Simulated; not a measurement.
# AsH+ (doublet): one geometry, many settings at distance As1–H2 = 2.426 Å

Aim: run AsH+ (doublet) at one geometry under a spread of methods and options, and see what each costs and gives.

Program: an electronic-structure code, Gaussian basis. Level of theory: the settings change from run to run. These are calculated values, not measurements.

16 further runs of the same task are left out: 13 that didn't finish, 3 set aside as unsound or not needed.

## (1) The geometry

The geometry derives from a PBE0/def2-TZVP stationary point (not a proven minimum). One bond is set to the value named and the two fragments are kept rigid. No spin-orbit coupling is included. The filled d shell of As may be among the frozen orbitals whatever the setting's name suggests; the logs give the count.

2 atoms, charge 1, spin multiplicity 2.

Atoms are counted from 1 here; the program's logs count them from 0.

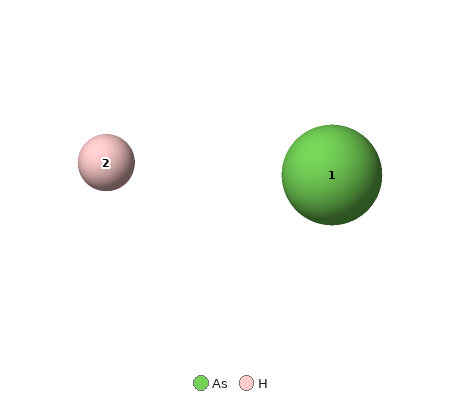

The geometry (arsenic green, hydrogen pink); atoms are numbered from 1 in the order of the file.

## (2) HF/def2-mTZVP

The input, in.yaml:

```yaml
crystal:
  periodic: [false, false, false]
  atoms:
    - {symbol: As, position_ang: [0.000000, 0.000000, 0.000000]}
    - {symbol: H, position_ang: [0.000000, 0.000000, 2.426000]}
basis:
  gaussian: {orbitals: def2-mTZVP, fitting: {mean_field: def2-universal-jkfit}}
total_charge: 1
magnetization: {spin_polarized: true, initial_magnetization: 1}
hamiltonian: {xc: hf}
scf: {lower_state_search: full}
output: {orbitals: {seedname: orbitals}}
```

The run is started by

```sh
$ dft run in.yaml --threads 1 --pin off --events-out ev --progress --plain --max-ram 2393MiB
```

What it wrote:

```text
Functional definition: HF
  name "HF"
  cite "Fock, Z. Phys. 61, 126 (1930) doi:10.1007/BF01340294"
  parent pbe
  exchange = exact_x
  correlation = 0
284 factors; integrals over basis functions are off by at most 1.2e0 eV
mean field evaluation 1: about -60798.5591 eV, gradient 6.0e0 eV
mean field evaluation 2: about -60798.7584 eV, gradient 2.6e0 eV
mean field evaluation 4: about -60798.8300 eV, gradient 9.7e-1 eV
mean field evaluation 8: about -60799.6898 eV, gradient 2.3e0 eV
mean field evaluation 16: about -60799.1106 eV, gradient 8.4e0 eV
mean field evaluation 32: about -60799.8314 eV, gradient 1.0e-1 eV
mean field evaluation 64: about -60799.8138 eV, gradient 2.5e-1 eV
mean field evaluation 96: about -60799.7669 eV, gradient 5.4e-1 eV
mean field evaluation 128: about -60799.6642 eV, gradient 3.4e0 eV
mean field evaluation 160: about -60710.9035 eV, gradient 7.0e1 eV
mean field evaluation 192: about -60783.8039 eV, gradient 1.7e1 eV
mean field -60799.86017369 eV, -2234.3536497578 hartree, gradient 4.0e-6 eV, S^2 1.515460; 15 other end points of the search recorded, 0 dependent functions left out
reference -60799.86017369 eV, -2234.3536497578 hartree; 17, 16 occupied and 22, 23 virtual orbitals, 284 factors
Total energy: -60799.86017369 eV, -2234.3536497578 hartree
```

Run time: 1.2 s. Hardware: 1 thread of Arm Neoverse V2, shared host.

From the report: ⟨S²⟩ of the determinant 1.515 (pure doublet: 0.75). The determinant is far from a pure spin state, so its energy mixes those of several spin states (harmless only where they are near-degenerate, as at dissociation).

## (3) MP2 on UHF/def2-SVP

The input, in.yaml:

```yaml
crystal:
  periodic: [false, false, false]
  atoms:
    - {symbol: As, position_ang: [0.000000, 0.000000, 0.000000]}
    - {symbol: H, position_ang: [0.000000, 0.000000, 2.426000]}
basis:
  gaussian: {orbitals: def2-SVP}
total_charge: 1
magnetization: {spin_polarized: true, initial_magnetization: 1}
hamiltonian: {pseudopotentials: {relativity: none}}
correlation: {method: mp2, electrons: all}
```

Launched as before.

What it wrote:

```text
Functional definition: HF
  name "HF"
  cite "Fock, Z. Phys. 61, 126 (1930) doi:10.1007/BF01340294"
  parent pbe
  exchange = exact_x
  correlation = 0
367 factors; integrals over basis functions are off by at most 9.6e-4 eV
mean field evaluation 1: about -60791.1130 eV, gradient 5.8e0 eV
mean field evaluation 2: about -60791.1155 eV, gradient 5.8e0 eV
mean field evaluation 4: about -60791.3520 eV, gradient 1.0e0 eV
mean field evaluation 8: about -60791.3298 eV, gradient 5.4e-2 eV
mean field evaluation 16: about -60792.3555 eV, gradient 2.1e-6 eV
mean field evaluation 32: about -60792.3549 eV, gradient 2.3e-1 eV
mean field evaluation 64: about -60792.2671 eV, gradient 5.1e-1 eV
mean field evaluation 96: about -60791.9750 eV, gradient 6.8e-2 eV
mean field evaluation 128: about -60790.4921 eV, gradient 9.6e0 eV
mean field evaluation 160: about -60790.9257 eV, gradient 3.7e-1 eV
mean field evaluation 192: about -60791.3358 eV, gradient 3.4e-1 eV
mean field -60792.35551326 eV, -2234.0778585736 hartree, gradient 2.1e-6 eV, S^2 1.505262; 18 other end points of the search recorded, 0 dependent functions left out
reference -60792.35551326 eV, -2234.0778585736 hartree; 17, 16 occupied and 20, 21 virtual orbitals, 367 factors
second order -5.57302985 eV of doubles, -0.00000000 eV of singles
Total energy: -60797.92854310 eV, -2234.2826636429 hartree
```

It took 1.3 s on 1 thread of Arm Neoverse V2, shared host.

From the report: ⟨S²⟩ of the determinant 1.505 (pure doublet: 0.75). The determinant is far from a pure spin state, so its energy mixes those of several spin states (harmless only where they are near-degenerate, as at dissociation).

## (4) CISDT/STO-3G

The input, in.yaml:

```yaml
crystal:
  periodic: [false, false, false]
  atoms:
    - {symbol: As, position_ang: [0.000000, 0.000000, 0.000000]}
    - {symbol: H, position_ang: [0.000000, 0.000000, 2.426000]}
basis:
  gaussian: {orbitals: STO-3G}
total_charge: 1
magnetization: {spin_polarized: false, initial_magnetization: 1}
hamiltonian: {pseudopotentials: {relativity: none}}
correlation: {active_space: {ras: {orbitals: [2, 1, 2], electrons: 5, max_holes: 3, max_particles: 3}, fixed_orbitals: true}}
accuracy: high
output: {forces: true}
```

Launched as before.

What it wrote:

```text
Functional definition: HF
  name "HF"
  cite "Fock, Z. Phys. 61, 126 (1930) doi:10.1007/BF01340294"
  parent pbe
  exchange = exact_x
  correlation = 0
202 factors; integrals over basis functions are off by at most 1.2e-8 eV
mean field evaluation 1: about -60121.0966 eV, gradient 3.6e0 eV
mean field evaluation 2: about -60121.0999 eV, gradient 3.5e0 eV
mean field evaluation 4: about -60121.2022 eV, gradient 1.6e-1 eV
mean field evaluation 8: about -60121.2024 eV, gradient 4.2e-6 eV
mean field evaluation 16: about -60116.9814 eV, gradient 1.1e1 eV
mean field evaluation 32: about -60120.7219 eV, gradient 3.2e-1 eV
mean field evaluation 64: about -60121.1903 eV, gradient 1.1e0 eV
mean field -60121.20237967 eV, -2209.4134358381 hartree, gradient 7.3e-9 eV, S^2 0.750000; 7 other end points of the search recorded, 0 dependent functions left out
reference -60121.20237967 eV, -2209.4134358381 hartree; 17, 16 occupied and 2, 3 virtual orbitals, 202 factors
state -60123.84912018 eV, -2209.5107017580 hartree
the calculation of the forces begins
Total energy: -60123.84912018 eV, -2209.5107017580 hartree
Atom 0 at     0.000000     0.000000     0.000000 Å, force    -0.000000    -0.000000     2.258769 eV/Å
Atom 1 at     0.000000     0.000000     2.426000 Å, force     0.000000     0.000000    -2.258769 eV/Å
Dipole moment:    -0.000000    -0.000000     0.109365 e Å
```

It took 0.24 s on 1 thread of Arm Neoverse V2, shared host.

From the report: 23 determinants.

## (5) BCCD(T) on UHF/cc-pVTZ

The input, in.yaml:

```yaml
crystal:
  periodic: [false, false, false]
  atoms:
    - {symbol: As, position_ang: [0.000000, 0.000000, 0.000000]}
    - {symbol: H, position_ang: [0.000000, 0.000000, 2.426000]}
basis:
  gaussian: {orbitals: cc-pVTZ}
total_charge: 1
magnetization: {spin_polarized: true, initial_magnetization: 1}
correlation: {method: bccd_t, electrons: outside_noble_gas, diis_vectors: 2}
```

The command is unchanged.

What it wrote:

```text
Functional definition: HF
  name "HF"
  cite "Fock, Z. Phys. 61, 126 (1930) doi:10.1007/BF01340294"
  parent pbe
  exchange = exact_x
  correlation = 0
356 factors; integrals over basis functions are off by at most 9.2e-4 eV
mean field evaluation 1: about -60799.8680 eV, gradient 5.8e0 eV
mean field evaluation 2: about -60799.8670 eV, gradient 5.8e0 eV
mean field evaluation 4: about -60800.1478 eV, gradient 9.8e-1 eV
mean field evaluation 8: about -60800.1287 eV, gradient 6.0e-2 eV
mean field evaluation 16: about -60801.1304 eV, gradient 3.2e-6 eV
mean field evaluation 32: about -60799.8680 eV, gradient 5.8e0 eV
mean field evaluation 64: about -60801.1304 eV, gradient 2.8e-6 eV
mean field evaluation 96: about -60801.0960 eV, gradient 3.7e-1 eV
mean field evaluation 128: about -60801.1281 eV, gradient 7.9e-2 eV
mean field evaluation 160: about -60801.0965 eV, gradient 1.1e-1 eV
mean field evaluation 192: about -60800.6939 eV, gradient 1.4e0 eV
mean field evaluation 224: about -60801.1304 eV, gradient 4.2e-4 eV
mean field evaluation 256: about -60800.7199 eV, gradient 5.2e-2 eV
mean field evaluation 288: about -60800.7618 eV, gradient 8.3e-1 eV
mean field evaluation 320: about -60799.7257 eV, gradient 1.8e0 eV
mean field evaluation 352: about -60799.1102 eV, gradient 3.9e-1 eV
mean field evaluation 384: about -60798.3576 eV, gradient 7.9e-2 eV
mean field evaluation 416: about -60798.3577 eV, gradient 1.8e-3 eV
mean field evaluation 448: about -60800.8944 eV, gradient 2.5e0 eV
mean field evaluation 480: about -60794.8414 eV, gradient 4.6e-4 eV
mean field evaluation 512: about -60799.7457 eV, gradient 3.8e-3 eV
mean field evaluation 544: about -60794.7572 eV, gradient 2.5e-3 eV
mean field evaluation 576: about -60799.1199 eV, gradient 8.6e-2 eV
mean field evaluation 608: about -60798.3577 eV, gradient 1.6e-3 eV
mean field evaluation 640: about -60800.1299 eV, gradient 5.2e-2 eV
mean field evaluation 672: about -60794.8436 eV, gradient 4.5e-1 eV
mean field evaluation 704: about -60800.7172 eV, gradient 3.0e-1 eV
mean field evaluation 736: about -60794.3319 eV, gradient 1.1e1 eV
mean field evaluation 768: about -60799.1040 eV, gradient 7.4e-1 eV
mean field evaluation 800: about -60798.3553 eV, gradient 3.3e-1 eV
mean field evaluation 832: about -60793.2863 eV, gradient 1.0e0 eV
mean field evaluation 864: about -60800.1286 eV, gradient 5.3e-4 eV
mean field evaluation 896: about -60801.1304 eV, gradient 1.8e-2 eV
mean field evaluation 928: about -60799.7454 eV, gradient 1.4e-1 eV
mean field evaluation 960: about -60800.5452 eV, gradient 2.8e0 eV
mean field evaluation 992: about -60800.7879 eV, gradient 1.5e-1 eV
mean field evaluation 1024: about -60800.6965 eV, gradient 7.2e-1 eV
mean field evaluation 1056: about -60799.1063 eV, gradient 4.7e-1 eV
mean field evaluation 1088: about -60800.1286 eV, gradient 1.7e-2 eV
mean field evaluation 1120: about -60800.7891 eV, gradient 7.3e-2 eV
mean field evaluation 1152: about -60801.0207 eV, gradient 1.2e0 eV
mean field evaluation 1184: about -60799.7422 eV, gradient 1.0e0 eV
mean field evaluation 1216: about -60801.0790 eV, gradient 2.5e-4 eV
mean field evaluation 1248: about -60799.1197 eV, gradient 3.5e-3 eV
mean field evaluation 1280: about -60800.1286 eV, gradient 1.1e-3 eV
mean field -60801.13040629 eV, -2234.4003299448 hartree, gradient 5.8e-7 eV, S^2 1.504755; 20 other end points of the search recorded, 0 dependent functions left out
determinant -60801.13040629 eV, -2234.4003299448 hartree, with singles and doubles -60803.56024946 eV, -2234.4896250344 hartree
determinant -60801.07901183 eV, -2234.3984412332 hartree, with singles and doubles -60803.08653807 eV, -2234.4722164619 hartree
determinant -60800.78927401 eV, -2234.3877935649 hartree, with singles and doubles -60803.40702456 eV, -2234.4839941230 hartree
determinant -60800.72004869 eV, -2234.3852495811 hartree, with singles and doubles -60802.79319489 eV, -2234.4614362986 hartree
determinant -60799.74572417 eV, -2234.3494438153 hartree, with singles and doubles -60801.83602796 eV, -2234.4262610629 hartree
determinant -60799.11968924 eV, -2234.3264374560 hartree, with singles and doubles -60801.89910262 eV, -2234.4285790140 hartree
determinant -60798.35769235 eV, -2234.2984345870 hartree, with singles and doubles -60801.29598310 eV, -2234.4064147803 hartree
determinant -60801.13040629 eV, -2234.4003299448 hartree, with singles and doubles -60803.58339219 eV, -2234.4904755139 hartree
determinant -60801.07901183 eV, -2234.3984412332 hartree, with singles and doubles -60803.08471990 eV, -2234.4721496453 hartree
determinant -60800.78927401 eV, -2234.3877935649 hartree, with singles and doubles -60803.48431957 eV, -2234.4868346623 hartree
14 core orbitals not correlated: weight in the atoms' cores, before any rotation towards them, 1.000 or more for the frozen orbitals, at most 0.000 for the correlated occupied ones
reference -60801.13040629 eV, -2234.4003299448 hartree; 3, 2 occupied and 40, 41 virtual orbitals, 356 factors
second order -1.65827014 eV of doubles, -0.00000000 eV of singles
cycle   1  -2.58591323 eV  change   -1.3e-1 eV  update   6.1e-2
cycle   2  -2.52637826 eV  change    6.0e-2 eV  update   2.9e-2
cycle   3  -2.47205576 eV  change    5.4e-2 eV  update   1.8e-2
cycle   4  -2.45863853 eV  change    1.3e-2 eV  update   8.4e-3
cycle   5  -2.45701423 eV  change    1.6e-3 eV  update   5.3e-3
cycle   6  -2.46492867 eV  change   -7.9e-3 eV  update   4.0e-3
cycle   7  -2.47334063 eV  change   -8.4e-3 eV  update   2.8e-3
cycle   8  -2.48065202 eV  change   -7.3e-3 eV  update   1.9e-3
cycle   9  -2.48039721 eV  change    2.5e-4 eV  update   1.3e-3
cycle  10  -2.47948605 eV  change    9.1e-4 eV  update   9.2e-4
cycle  11  -2.47844293 eV  change    1.0e-3 eV  update   6.0e-4
cycle  12  -2.47795878 eV  change    4.8e-4 eV  update   3.7e-4
cycle  13  -2.47726876 eV  change    6.9e-4 eV  update   2.6e-4
cycle  14  -2.47704209 eV  change    2.3e-4 eV  update   1.6e-4
cycle  15  -2.47698511 eV  change    5.7e-5 eV  update   1.2e-4
cycle  16  -2.47699767 eV  change   -1.3e-5 eV  update   9.6e-5
cycle  17  -2.47701485 eV  change   -1.7e-5 eV  update   7.1e-5
cycle  18  -2.47708883 eV  change   -7.4e-5 eV  update   5.9e-5
cycle  19  -2.47716317 eV  change   -7.4e-5 eV  update   4.5e-5
cycle  20  -2.47721035 eV  change   -4.7e-5 eV  update   3.1e-5
cycle  21  -2.47723521 eV  change   -2.5e-5 eV  update   2.6e-5
cycle  22  -2.47726063 eV  change   -2.5e-5 eV  update   2.2e-5
cycle  23  -2.47727306 eV  change   -1.2e-5 eV  update   1.9e-5
cycle  24  -2.47727928 eV  change   -6.2e-6 eV  update   1.5e-5
cycle  25  -2.47726973 eV  change    9.6e-6 eV  update   1.1e-5
cycle  26  -2.47726255 eV  change    7.2e-6 eV  update   6.9e-6
cycle  27  -2.47725423 eV  change    8.3e-6 eV  update   4.7e-6
cycle  28  -2.47724654 eV  change    7.7e-6 eV  update   3.7e-6
cycle  29  -2.47724157 eV  change    5.0e-6 eV  update   2.9e-6
cycle  30  -2.47723898 eV  change    2.6e-6 eV  update   2.6e-6
cycle  31  -2.47723666 eV  change    2.3e-6 eV  update   2.4e-6
cycle  32  -2.47723574 eV  change    9.2e-7 eV  update   2.2e-6
cycle  33  -2.47723457 eV  change    1.2e-6 eV  update   2.0e-6
cycle  34  -2.47723491 eV  change   -3.4e-7 eV  update   1.8e-6
cycle  35  -2.47723495 eV  change   -4.8e-8 eV  update   1.5e-6
cycle  36  -2.47723608 eV  change   -1.1e-6 eV  update   1.3e-6
perturbative correction -0.13747694 eV, -0.0050521844 hartree
Total energy: -60803.74511931 eV, -2234.4964188761 hartree
```

Run time: 10 s. Hardware: 1 thread of Arm Neoverse V2, shared host.

From the report: ⟨S²⟩ of the determinant 1.505 (pure doublet: 0.75); correlation -2.6147 eV; largest double amplitude 0.29. The determinant is far from a pure spin state, so its energy mixes those of several spin states (harmless only where they are near-degenerate, as at dissociation).

## (6) CCSD on ROHF/def2-SVPD

The input, in.yaml:

```yaml
crystal:
  periodic: [false, false, false]
  atoms:
    - {symbol: As, position_ang: [0.000000, 0.000000, 0.000000]}
    - {symbol: H, position_ang: [0.000000, 0.000000, 2.426000]}
basis:
  gaussian: {orbitals: def2-SVPD}
total_charge: 1
magnetization: {spin_polarized: false, initial_magnetization: 1}
correlation: {method: ccsd, electrons: all, diis_vectors: 4}
scf: {lower_state_search: full}
output: {forces: true}
```

Same command.

What it wrote:

```text
Functional definition: HF
  name "HF"
  cite "Fock, Z. Phys. 61, 126 (1930) doi:10.1007/BF01340294"
  parent pbe
  exchange = exact_x
  correlation = 0
438 factors; integrals over basis functions are off by at most 5.8e-4 eV
mean field evaluation 1: about -60791.1310 eV, gradient 6.8e0 eV
mean field evaluation 2: about -60791.1322 eV, gradient 6.8e0 eV
mean field evaluation 4: about -60791.2840 eV, gradient 5.7e-1 eV
mean field evaluation 8: about -60791.2859 eV, gradient 1.6e-4 eV
mean field evaluation 16: about -60791.2859 eV, gradient 3.0e-2 eV
mean field evaluation 32: about -60791.2859 eV, gradient 2.9e-4 eV
mean field evaluation 64: about -60782.5000 eV, gradient 1.3e1 eV
mean field evaluation 96: about -60791.2334 eV, gradient 2.5e0 eV
mean field evaluation 128: about -60775.8213 eV, gradient 1.8e1 eV
mean field evaluation 160: about -60782.3582 eV, gradient 3.2e-2 eV
mean field evaluation 192: about -60790.3156 eV, gradient 2.9e-2 eV
mean field evaluation 224: about -60789.5872 eV, gradient 5.6e-4 eV
mean field evaluation 256: about -60782.3582 eV, gradient 1.3e-2 eV
mean field evaluation 288: about -60767.1597 eV, gradient 1.9e1 eV
mean field evaluation 320: about -60791.2859 eV, gradient 3.9e-5 eV
mean field evaluation 352: about -60789.5869 eV, gradient 1.2e-1 eV
mean field evaluation 384: about -60786.9606 eV, gradient 1.6e1 eV
mean field evaluation 416: about -60784.4391 eV, gradient 3.3e-1 eV
mean field -60791.28587717 eV, -2234.0385501724 hartree, gradient 8.8e-7 eV, S^2 0.750000; 11 other end points of the search recorded, 0 dependent functions left out
mean field evaluation 448: about -60792.3868 eV, gradient 4.6e-1 eV
mean field evaluation 480: about -60791.1518 eV, gradient 5.9e0 eV
mean field evaluation 512: about -60792.3719 eV, gradient 1.3e0 eV
mean field evaluation 544: about -60792.3936 eV, gradient 1.6e-1 eV
mean field evaluation 576: about -60790.0958 eV, gradient 9.7e0 eV
mean field evaluation 608: about -60777.5193 eV, gradient 1.3e1 eV
mean field evaluation 640: about -60791.9123 eV, gradient 1.0e-1 eV
mean field evaluation 672: about -60790.9452 eV, gradient 8.9e-1 eV
mean field evaluation 704: about -60790.9580 eV, gradient 1.5e-6 eV
determinant -60791.28587717 eV, -2234.0385501724 hartree, with singles and doubles -60798.51776380 eV, -2234.3043171041 hartree
determinant -60790.31560088 eV, -2234.0028931765 hartree, with singles and doubles -60796.63134718 eV, -2234.2349925719 hartree
determinant -60789.58724445 eV, -2233.9761265715 hartree, with singles and doubles -60796.08460089 eV, -2234.2149000165 hartree
unrestricted determinant -60792.39406279 eV, -2234.0792752427 hartree, S^2 1.5028
reference -60791.28587717 eV, -2234.0385501724 hartree; 17, 16 occupied and 29, 30 virtual orbitals, 438 factors
second order -6.55138537 eV of doubles, -0.07295216 eV of singles
cycle   1  -7.19947923 eV  change   -4.3e-2 eV  update   2.0e-2
cycle   2  -7.21495173 eV  change   -1.5e-2 eV  update   6.1e-3
cycle   3  -7.21626707 eV  change   -1.3e-3 eV  update   2.7e-3
cycle   4  -7.21878306 eV  change   -2.5e-3 eV  update   1.9e-3
cycle   5  -7.22023568 eV  change   -1.5e-3 eV  update   1.2e-3
cycle   6  -7.22059470 eV  change   -3.6e-4 eV  update   4.3e-4
cycle   7  -7.22065809 eV  change   -6.3e-5 eV  update   1.6e-4
cycle   8  -7.22064539 eV  change    1.3e-5 eV  update   7.6e-5
cycle   9  -7.22069368 eV  change   -4.8e-5 eV  update   4.7e-5
cycle  10  -7.22070100 eV  change   -7.3e-6 eV  update   3.5e-5
cycle  11  -7.22073213 eV  change   -3.1e-5 eV  update   2.5e-5
cycle  12  -7.22072901 eV  change    3.1e-6 eV  update   1.3e-5
cycle  13  -7.22072036 eV  change    8.6e-6 eV  update   5.0e-6
cycle  14  -7.22071667 eV  change    3.7e-6 eV  update   1.9e-6
cycle  15  -7.22071350 eV  change    3.2e-6 eV  update   6.9e-7
the calculation of the forces begins
Total energy: -60798.50659067 eV, -2234.3039064992 hartree
Atom 0 at     0.000000     0.000000     0.000000 Å, force    -0.000000    -0.000000     2.101748 eV/Å
Atom 1 at     0.000000     0.000000     2.426000 Å, force    -0.000000     0.000000    -2.101748 eV/Å
Dipole moment:     0.000000     0.000000     0.142090 e Å
```

It took 16 s on 1 thread of Arm Neoverse V2, shared host.

From the report: correlation -7.2207 eV; T1 0.020; largest double amplitude 0.30.

[end of part 1 of 2]
